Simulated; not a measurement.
## Single-point calculation of C (part 1 of 2)

The run: single-point calculation of C (slab, 24 atoms in the cell). Method and program: DFT PBEsol, scalar-relativistic, plane waves, PAW, no spin polarisation.

The structure derives from an entry of the Crystallography Open Database. It belongs to a series of runs on one base structure; here: (0 1 2) slab cut from the bulk. Figures and captions count atoms from 1; the log counts them from 0 in places.

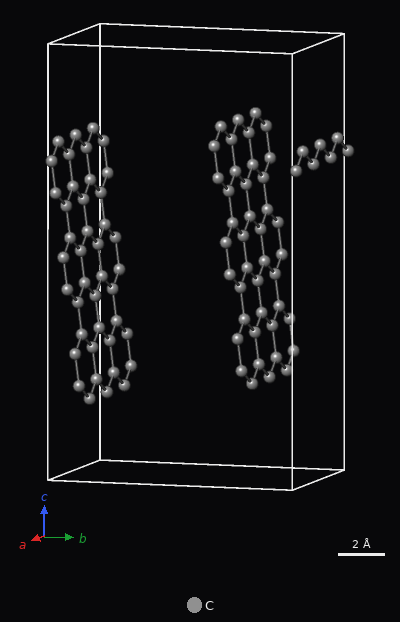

Figure 1. The input geometry (ball-and-stick view of the 3 × 1 repeat of the cell, with the vacuum cut short, seen slightly off an axis). An atom can appear more than once, as a periodic image.

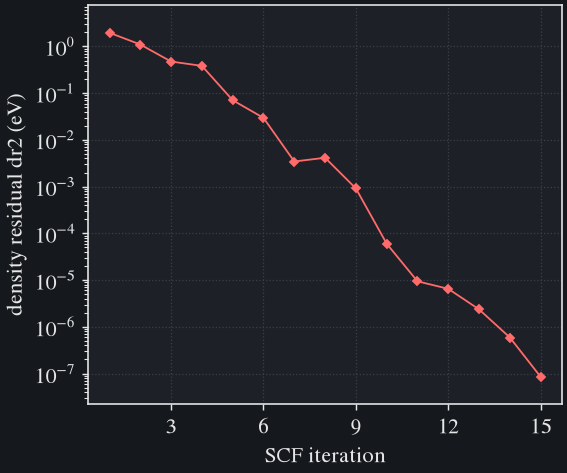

Figure 2. Convergence of the self-consistent field: density residual dr2 against the SCF iteration. The residual falls almost steadily, with no more than small rises.

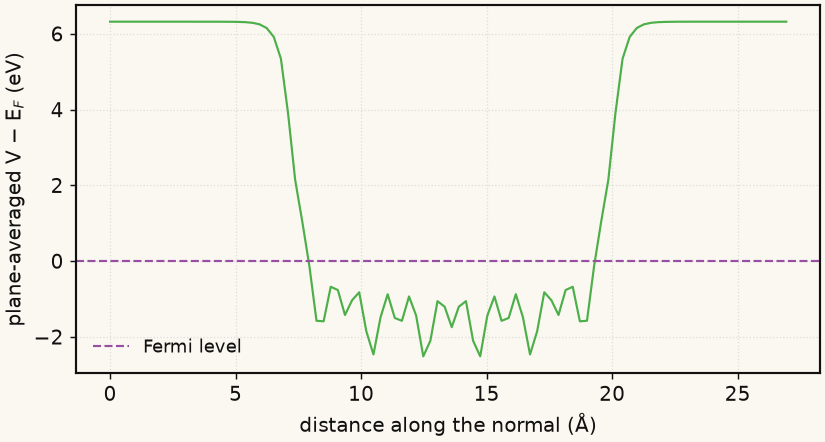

Figure 3. Plane average of the electrostatic potential energy of an electron across the cell, from the Fermi level. The vacuum level lies 6.32 eV above the Fermi level.

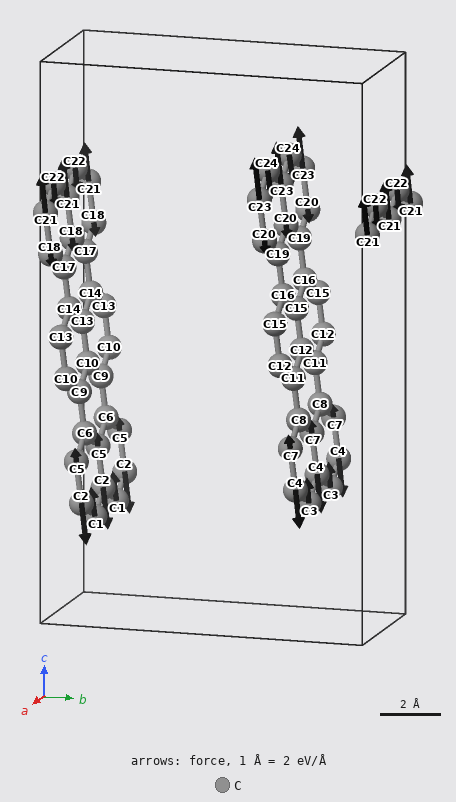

Figure 4. Forces on the atoms as black arrows (ball-and-stick view of the 2 × 1 repeat of the cell, with the vacuum cut short, seen slightly off an axis; atoms are numbered from 1 in the order of the input); the smallest are left out. The largest act on C2, C23 (2.88 eV/Å); C4, C21 (2.68 eV/Å); C1, C24 (2.02 eV/Å); C3, C22 (1.76 eV/Å), among others. The geometry is not a stationary point of this energy.

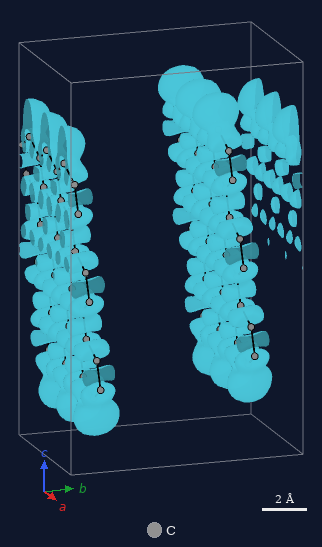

Figure 5. Isosurface of the ELF at 0.7 (cyan), seen slightly off an axis. Only the valence region is drawn (cores and ρ < 0.01 e/Å³ removed). Sticks mark near contacts. The fields are those of the smooth PAW valence density.

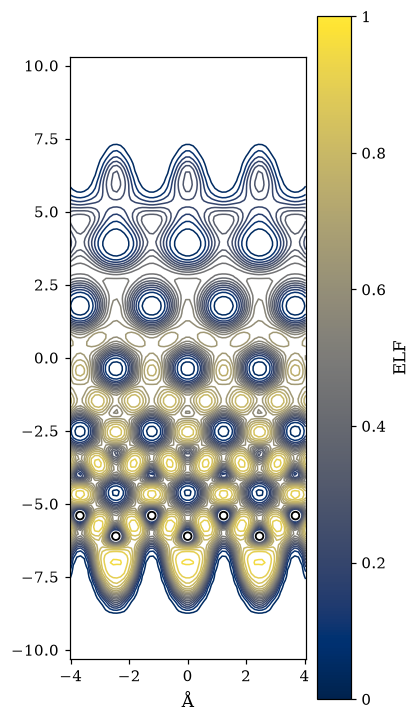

Figure 6. Electron localisation function on the (010) plane of the calculation cell, a cut from vacuum to vacuum. Circles mark the nuclei in the plane (C).

The input and output of the run follow.

The input
```yaml
crystal:
  lattice:
    - [2.4589175858, 0.0, 0.0]
    - [0.0, 11.2248621919, 0.0]
    - [0.0, 0.0, 27.2175197418]
  atoms:
    - { symbol: C, position: [0.5, 0.135595182, 0.2755578051] }
    - { symbol: C, position: [0.0, 0.1276280956, 0.3014298328] }
    - { symbol: C, position: [0.5, 0.8003910215, 0.3105140365] }
    - { symbol: C, position: [0.0, 0.7924239351, 0.3363860641] }
    - { symbol: C, position: [0.0, 0.1116015544, 0.3531690312] }
    - { symbol: C, position: [0.5, 0.103634468, 0.3790410589] }
    - { symbol: C, position: [0.0, 0.7763973939, 0.3881252626] }
    - { symbol: C, position: [0.5, 0.7684303075, 0.4139972903] }
    - { symbol: C, position: [0.5, 0.0876079267, 0.4307802574] }
    - { symbol: C, position: [0.0, 0.0796408403, 0.4566522851] }
    - { symbol: C, position: [0.5, 0.7524037662, 0.4657364888] }
    - { symbol: C, position: [0.0, 0.7444366798, 0.4916085164] }
    - { symbol: C, position: [0.0, 0.0636142991, 0.5083914836] }
    - { symbol: C, position: [0.5, 0.0556472127, 0.5342635112] }
    - { symbol: C, position: [0.0, 0.7284101386, 0.5433477149] }
    - { symbol: C, position: [0.5, 0.7204430522, 0.5692197426] }
    - { symbol: C, position: [0.5, 0.0396206715, 0.5860027097] }
    - { symbol: C, position: [0.0, 0.0316535851, 0.6118747374] }
    - { symbol: C, position: [0.5, 0.704416511, 0.6209589411] }
    - { symbol: C, position: [0.0, 0.6964494246, 0.6468309688] }
    - { symbol: C, position: [0.0, 0.0156270438, 0.6636139359] }
    - { symbol: C, position: [0.5, 0.0076599574, 0.6894859635] }
    - { symbol: C, position: [0.0, 0.6804228833, 0.6985701672] }
    - { symbol: C, position: [0.5, 0.6724557969, 0.7244421949] }
basis:
  ecutwfc: 420
kpoints:
  mp_grid: { grid: [14, 3, 1] }
hamiltonian:
  xc: pbesol
scf:
  occupations: { method: gaussian, width: 0.1 }
output:
  forces: true
  stress: true
  eigenvalues: true
  write_density: true
  write_potential: true
  elf: true
  volumetric_format: npy
efield:
  axis: 3
  dipole_correction: true
  ramp_width: 0.04
```

Launch command:
```bash
dft run input.yaml --threads 2 --pin off --max-ram 5120MiB --backend cpu --events-out ev --progress --plain --runs-dir out
```

Log
```
Engine: dft, x86_64-unknown-linux-gnu
Pseudopotentials: kind: paw
Pseudopotential: C, paw, valence charge 4, recommended cutoff 420 eV (normal), C.paw
Functional definition: PBEsol
  exchange = pbesol_x
  correlation = pbesol_c
Crystal: 24 atoms, lattice volume = 751.231 Å³
Basis set: ecut = 420 eV, 14603 PW (Γ), exchange–correlation on 36×160×384 points (8 copies of the dense FFT grid, shifted against one another)
Bands: 72, of which v1, the nominal top of the filled ones, is band 48 counted from 1 (47 counted from 0)
Symmetry: 2 space group operations
k-points: 16 of 42 (time reversal used)
Non-local potential: C, projectors of the file, l = 0: 2, l = 1: 2, l = 2: 1
PAW form: soft (Blöchl's): semilocal exchange-correlation on the pseudo side does not see the compensation charge
PAW frozen core: C, regenerated for the run's functional, and the local potential with it (the file was generated under x = pbe(κ = 0.804, μ = 0.2195149727645171), c = pbe(β = 0.06672455060314922))
PAW one-centre angular grid: C, 110 points (default); XC on 64 Gauss nodes
Initial density: superposition of atomic densities (neutral atoms: chi_scale 0, normalization atom), corrected by the library's trained network
Initial wavefunctions: pseudopotential atomic-orbital guess
Functional: x = pbesol(κ = 0.804, μ = 0.12345679012345678), c = pbesol(β = 0.046)
```

Time and hardware: the PBEsol single point behind this (24 atoms in its input) needed 63 s (wall time) on 2 threads of Intel Xeon Platinum 8375C (Ice Lake), with a peak memory of 1.4 GiB. The host was shared, and the program was a development build.
